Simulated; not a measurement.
**C₂H₃F₃S: one molecule under many settings**

Aim: run C₂H₃F₃S under a spread of inputs, and see what each costs and gives.

Method: the settings change from run to run; program: unnamed code, Gaussian basis.

**1. The molecule**

An earlier PBE0-D4 in a triple-zeta def2 set relaxation fixed the geometry.

SMILES `FC(F)(F)CS`, 9 atoms, charge 0, spin multiplicity 1.

Atoms are counted from 1 here; the program's logs count them from 0.

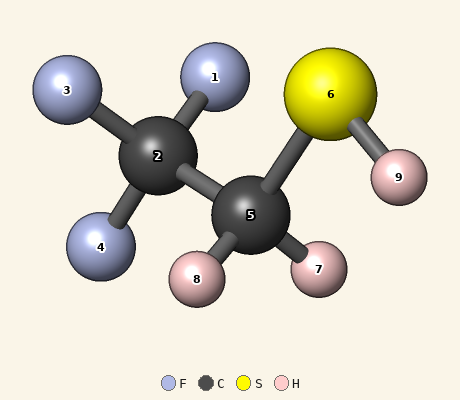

The structure; fluorine light blue, carbon dark grey, sulfur yellow, hydrogen pink; atoms are numbered from 1 in the order of the file.

Geometry (Å):

```xyz
9

F     0.19456   -1.83242    0.56191
C     0.57936   -0.85354   -0.26171
F     1.84811   -0.55648    0.03166
F     0.56056   -1.34691   -1.50789
C    -0.32450    0.35140   -0.17806
S    -0.32690    1.03907    1.49898
H    -1.32390    0.02608   -0.46703
H     0.04472    1.08248   -0.89722
H    -1.16351    2.04411    1.20226
```

**2. HSE06/def2-mTZVP**

This run has multiplicity 3, restricted open-shell orbitals, D4 dispersion, relativity set to scalar.

Input file in.yaml:

```yaml
crystal:
  periodic: [false, false, false]
  atoms:
    - {symbol: F, position_ang: [0.194558, -1.832421, 0.561913]}
    - {symbol: C, position_ang: [0.579359, -0.853535, -0.261705]}
    - {symbol: F, position_ang: [1.848112, -0.556479, 0.031658]}
    - {symbol: F, position_ang: [0.560562, -1.346913, -1.507889]}
    - {symbol: C, position_ang: [-0.324500, 0.351403, -0.178062]}
    - {symbol: S, position_ang: [-0.326901, 1.039072, 1.498976]}
    - {symbol: H, position_ang: [-1.323903, 0.026084, -0.467034]}
    - {symbol: H, position_ang: [0.044720, 1.082478, -0.897219]}
    - {symbol: H, position_ang: [-1.163506, 2.044112, 1.202260]}
basis:
  gaussian: {orbitals: def2-mTZVP}
magnetization: {spin_polarized: false, initial_magnetization: 2}
hamiltonian: {xc: {name: HSE06}, dispersion: d4, pseudopotentials: {relativity: scalar}}
```

Command:

```console
$ dft run in.yaml --threads 4 --pin off --events-out ev --progress --plain --max-ram 10444MiB
```

Standard output:

```text
Functional definition: HSE06
  name "HSE06"
  cite "Heyd, Scuseria & Ernzerhof, J. Chem. Phys. 118, 8207 (2003) doi:10.1063/1.1564060"
  cite "Krukau, Vydrov, Izmaylov & Scuseria, J. Chem. Phys. 125, 224106 (2006) doi:10.1063/1.2404663"
  cite "Heyd & Scuseria, J. Chem. Phys. 120, 7274 (2004) doi:10.1063/1.1668634"
  cite "Ernzerhof & Perdew, J. Chem. Phys. 109, 3313 (1998) doi:10.1063/1.476928"
  cite "Perdew, Burke & Ernzerhof, Phys. Rev. Lett. 77, 3865 (1996) doi:10.1103/PhysRevLett.77.3865"
  parent pbe
  parameter a = 0.25
  parameter omega = 0.11/bohr
  # The whole range is PBE's own exchange, as in plane waves. The composition of these papers is wPBEh.
  exchange = pbe_x - a*pbe_x_sr(omega) + a*exact_x_sr(omega)
  correlation = pbe_c
1092 factors; integrals over basis functions are off by at most 1.1e-3 eV
101 factors; integrals over basis functions are off by at most 3.3e-7 eV
mean field evaluation 1: about -21121.1874 eV, gradient 5.4e1 eV
mean field evaluation 2: about -21121.2332 eV, gradient 5.4e1 eV
mean field evaluation 4: about -21126.3005 eV, gradient 1.4e1 eV
mean field evaluation 8: about -21127.2002 eV, gradient 6.7e-1 eV
mean field evaluation 16: about -21127.2052 eV, gradient 4.8e-3 eV
mean field evaluation 32: about -21126.5868 eV, gradient 6.1e0 eV
mean field -21127.20515752 eV, -776.4104690048 hartree, gradient 8.8e-6 eV, S^2 2.000000; 5 other end points of the search recorded, 0 dependent functions left out
reference -21127.20519416 eV, -776.4104703512 hartree; 30, 28 occupied and 96, 98 virtual orbitals, 1092 factors
Total energy: -21127.34566259 eV, -776.4156324708 hartree
Relativity: scalar
```

It took 4.6 s on 4 threads of AMD EPYC 7B13, shared host; peak memory 0.55 GiB.

**3. wB97M-V/6-31++G****

This run has unrestricted orbitals, atoms shaken by 0.15 Å, density fitting with cc-pVTZ-jkfit, finite nuclei.

Input file in.yaml:

```yaml
crystal:
  periodic: [false, false, false]
  atoms:
    - {symbol: F, position_ang: [0.365840, -1.887003, 0.650039]}
    - {symbol: C, position_ang: [0.696268, -1.080641, 0.107575]}
    - {symbol: F, position_ang: [1.888567, -0.540523, 0.085693]}
    - {symbol: F, position_ang: [0.388214, -1.197346, -1.469777]}
    - {symbol: C, position_ang: [-0.386095, 0.336524, -0.474989]}
    - {symbol: S, position_ang: [-0.394099, 0.779152, 1.193969]}
    - {symbol: H, position_ang: [-1.200511, -0.122038, -0.588021]}
    - {symbol: H, position_ang: [0.018495, 0.864600, -0.679351]}
    - {symbol: H, position_ang: [-1.200870, 2.113880, 1.372878]}
basis:
  gaussian: {orbitals: "6-31++G**", fitting: {mean_field: cc-pVTZ-jkfit}, nuclear_model: gaussian}
magnetization: {spin_polarized: true, initial_magnetization: 0}
hamiltonian: {xc: {name: wB97M-V}}
```

The command is unchanged.

Standard output, cut to the lines that bear on the results:

```text
Functional definition: wB97M-V
  name "wB97M-V"
  cite "Mardirossian & Head-Gordon, J. Chem. Phys. 144, 214110 (2016) doi:10.1063/1.4952647"
  cite "Becke, J. Chem. Phys. 107, 8554 (1997) doi:10.1063/1.475007"
  cite "Vydrov & Van Voorhis, J. Chem. Phys. 133, 244103 (2010) doi:10.1063/1.3521275"
  # Of w^i u^j: cxij and so on, Table III.
[...]
  gx(w, u) = 1 - cx + cx01*u + cx10*w
  gss(w, u) = css00 + css04*u^4 + css10*w + css20*w^2 + css43*w^4*u^3
  gos(w, u) = cos00 + cos10*w + (cos20 + cos21*u)*w^2 + (cos60 + cos61*u)*w^6
[...]
      + integral(e_c_pw_mod_opposite_spin*gos(b97_w_opposite, b97_u_opposite)) + vv10(b, c)
606 factors; integrals over basis functions are off by at most 2.1e-1 eV
606 factors; integrals over basis functions are off by at most 8.2e-4 eV
[...]
mean field -21090.14028737 eV, -775.0483601502 hartree, gradient 4.7e-5 eV, S^2 0.000000; 0 other end points of the search recorded, 0 dependent functions left out
reference -21090.14037753 eV, -775.0483634636 hartree; 29, 29 occupied and 107, 107 virtual orbitals, 606 factors
Total energy: -21090.14037753 eV, -775.0483634636 hartree
```

Run time: 7 s. Hardware: 4 threads of AMD EPYC 7B13, shared host; peak memory 0.67 GiB.

⟨S²⟩ 0.000.

**4. wB97X/cc-pVTZ-DK**

Set apart from the defaults: unrestricted orbitals, high accuracy.

Input file in.yaml:

```yaml
crystal:
  periodic: [false, false, false]
  atoms:
    - {symbol: F, position_ang: [0.194558, -1.832421, 0.561913]}
    - {symbol: C, position_ang: [0.579359, -0.853535, -0.261705]}
    - {symbol: F, position_ang: [1.848112, -0.556479, 0.031658]}
    - {symbol: F, position_ang: [0.560562, -1.346913, -1.507889]}
    - {symbol: C, position_ang: [-0.324500, 0.351403, -0.178062]}
    - {symbol: S, position_ang: [-0.326901, 1.039072, 1.498976]}
    - {symbol: H, position_ang: [-1.323903, 0.026084, -0.467034]}
    - {symbol: H, position_ang: [0.044720, 1.082478, -0.897219]}
    - {symbol: H, position_ang: [-1.163506, 2.044112, 1.202260]}
basis:
  gaussian: {orbitals: cc-pVTZ-DK}
magnetization: {spin_polarized: true, initial_magnetization: 0}
hamiltonian: {xc: {name: wB97X}}
accuracy: high
output: {forces: true}
```

Same command.

Standard output, cut to the lines that bear on the results:

```text
Functional definition: wB97X
  name "wB97X"
  cite "Chai & Head-Gordon, J. Chem. Phys. 128, 084106 (2008) doi:10.1063/1.2834918"
  cite "Becke, J. Chem. Phys. 107, 8554 (1997) doi:10.1063/1.475007"
[...]
  # The coefficients of nought are those of the uniform gas.
[...]
      + exact_x_lr(omega)
[...]
      + integral(e_c_pw_opposite_spin*poly(b97_u_opposite, 1, cos1, cos2, cos3, cos4))
4039 factors; integrals over basis functions are off by at most 5.2e-9 eV
411 factors; integrals over basis functions are off by at most 2.0e-9 eV
[...]
mean field -21148.96936213 eV, -777.2102887720 hartree, gradient 2.5e-8 eV, S^2 0.000000; 0 other end points of the search recorded, 0 dependent functions left out
[...]
reference -21148.96935961 eV, -777.2102886792 hartree; 29, 29 occupied and 197, 197 virtual orbitals, 4039 factors
Total energy: -21148.96935961 eV, -777.2102886792 hartree
Relativity: scalar
Atom 0 at     0.194558    -1.832421     0.561913 Å, force    -0.053723    -0.117817     0.111742 eV/Å
Atom 1 at     0.579359    -0.853535    -0.261705 Å, force    -0.073825     0.090402    -0.011484 eV/Å
Atom 2 at     1.848112    -0.556479     0.031658 Å, force     0.157926     0.047275     0.043175 eV/Å
Atom 3 at     0.560562    -1.346913    -1.507889 Å, force    -0.004252    -0.057831    -0.151518 eV/Å
Atom 4 at    -0.324500     0.351403    -0.178062 Å, force    -0.068595     0.044593    -0.108649 eV/Å
Atom 5 at    -0.326901     1.039072     1.498976 Å, force    -0.061123     0.079809    -0.001499 eV/Å
Atom 6 at    -1.323903     0.026084    -0.467034 Å, force     0.082512     0.027039     0.021664 eV/Å
Atom 7 at     0.044720     1.082478    -0.897219 Å, force    -0.030943    -0.060739     0.056494 eV/Å
Atom 8 at    -1.163506     2.044112     1.202260 Å, force     0.052024    -0.052731     0.040075 eV/Å
Dipole moment:    -0.352696     0.377326    -0.211108 e Å
```

Wall time 41 s (4 threads of AMD EPYC 7B13, shared host); peak memory 2.5 GiB.

Largest force 0.171 eV/Å, dipole 2.68 D, ⟨S²⟩ 0.000.

**5. PBE/aug-pcseg-2**

This run has multiplicity 3, atoms shaken by 0.15 Å, the search for lower states set to full.

Input file in.yaml:

```yaml
crystal:
  periodic: [false, false, false]
  atoms:
    - {symbol: F, position_ang: [0.108948, -1.810905, 0.377961]}
    - {symbol: C, position_ang: [0.458668, -0.878877, -0.152259]}
    - {symbol: F, position_ang: [1.813831, -0.675036, 0.285301]}
    - {symbol: F, position_ang: [0.777106, -1.146643, -1.558663]}
    - {symbol: C, position_ang: [-0.475977, 0.158870, -0.225086]}
    - {symbol: S, position_ang: [-0.154812, 1.081597, 1.225030]}
    - {symbol: H, position_ang: [-1.203451, -0.024719, -0.587648]}
    - {symbol: H, position_ang: [0.202836, 0.955987, -1.228120]}
    - {symbol: H, position_ang: [-1.125979, 2.115581, 1.534558]}
basis:
  gaussian: {orbitals: aug-pcseg-2}
magnetization: {spin_polarized: true, initial_magnetization: 2}
hamiltonian: {xc: {name: PBE}}
scf: {lower_state_search: full}
output: {forces: true}
```

Launched as before.

Standard output, cut to the lines that bear on the results:

```text
Functional definition: PBE
  name "PBE"
  cite "Perdew, Burke & Ernzerhof, Phys. Rev. Lett. 77, 3865 (1996) doi:10.1103/PhysRevLett.77.3865"
  parent pbe
[...]
1506 factors; their error is unknown
[...]
mean field -21089.45338681 eV, -775.0231170204 hartree, gradient 4.4e-6 eV, S^2 2.006566; 12 other end points of the search recorded, 0 dependent functions left out
[...]
reference -21089.45346939 eV, -775.0231200551 hartree; 30, 28 occupied and 319, 321 virtual orbitals, 1506 factors
Total energy: -21089.45346939 eV, -775.0231200551 hartree
Atom 0 at     0.108948    -1.810905     0.377961 Å, force    -5.152486   -13.507085     6.838976 eV/Å
Atom 1 at     0.458668    -0.878877    -0.152259 Å, force     7.850602     8.684126    -8.056141 eV/Å
Atom 2 at     1.813831    -0.675036     0.285301 Å, force    -0.771550     1.103756     0.166594 eV/Å
Atom 3 at     0.777106    -1.146643    -1.558663 Å, force    -0.133059    -0.837642    -0.506621 eV/Å
Atom 4 at    -0.475977     0.158870    -0.225086 Å, force    17.438109     7.673671     7.062568 eV/Å
Atom 5 at    -0.154812     1.081597     1.225030 Å, force    -0.082778     0.029521     0.504089 eV/Å
Atom 6 at    -1.203451    -0.024719    -0.587648 Å, force   -17.166038    -4.043351    -7.710265 eV/Å
Atom 7 at     0.202836     0.955987    -1.228120 Å, force    -1.109778    -0.571866     1.539851 eV/Å
Atom 8 at    -1.125979     2.115581     1.534558 Å, force    -0.873021     1.468871     0.160950 eV/Å
Dipole moment:    -0.393712    -0.147652     0.130172 e Å
```

Wall time 57 s (4 threads of AMD EPYC 7B13, shared host); peak memory 1.9 GiB.

Largest force 20.319 eV/Å, dipole 2.11 D, ⟨S²⟩ 2.007.

**6. r2SCAN50/6-31G***

This run has charge +1, multiplicity 2, D4 dispersion.

Input file in.yaml:

```yaml
crystal:
  periodic: [false, false, false]
  atoms:
    - {symbol: F, position_ang: [0.194558, -1.832421, 0.561913]}
    - {symbol: C, position_ang: [0.579359, -0.853535, -0.261705]}
    - {symbol: F, position_ang: [1.848112, -0.556479, 0.031658]}
    - {symbol: F, position_ang: [0.560562, -1.346913, -1.507889]}
    - {symbol: C, position_ang: [-0.324500, 0.351403, -0.178062]}
    - {symbol: S, position_ang: [-0.326901, 1.039072, 1.498976]}
    - {symbol: H, position_ang: [-1.323903, 0.026084, -0.467034]}
    - {symbol: H, position_ang: [0.044720, 1.082478, -0.897219]}
    - {symbol: H, position_ang: [-1.163506, 2.044112, 1.202260]}
basis:
  gaussian: {orbitals: "6-31G*"}
total_charge: 1
magnetization: {spin_polarized: true, initial_magnetization: 1}
hamiltonian: {xc: {name: r2SCAN50}, dispersion: d4}
```

Launched as before.

Standard output, cut to the lines that bear on the results:

```text
Functional definition: r2SCAN50
  name "r2SCAN50"
  cite "Bursch, Neugebauer, Ehlert & Grimme, J. Chem. Phys. 156, 134105 (2022) doi:10.1063/5.0086040"
  cite "Furness, Kaplan, Ning, Perdew & Sun, J. Phys. Chem. Lett. 11, 8208 (2020) doi:10.1021/acs.jpclett.0c02405"
  cite "Furness, Kaplan, Ning, Perdew & Sun, J. Phys. Chem. Lett. 11, 9248 (2020) doi:10.1021/acs.jpclett.0c03077"
  parent r2scan
[...]
932 factors; integrals over basis functions are off by at most 8.5e-4 eV
[...]
mean field -21090.69221783 eV, -775.0686432206 hartree, gradient 4.8e-5 eV, S^2 0.757748; 0 other end points of the search recorded, 0 dependent functions left out
reference -21090.69222161 eV, -775.0686433595 hartree; 29, 28 occupied and 71, 72 virtual orbitals, 932 factors
Total energy: -21090.74280908 eV, -775.0705024146 hartree
```

It took 3 s on 4 threads of AMD EPYC 7B13, shared host; peak memory 0.51 GiB.

⟨S²⟩ 0.758.

(Part 1 of 2 ends here.)
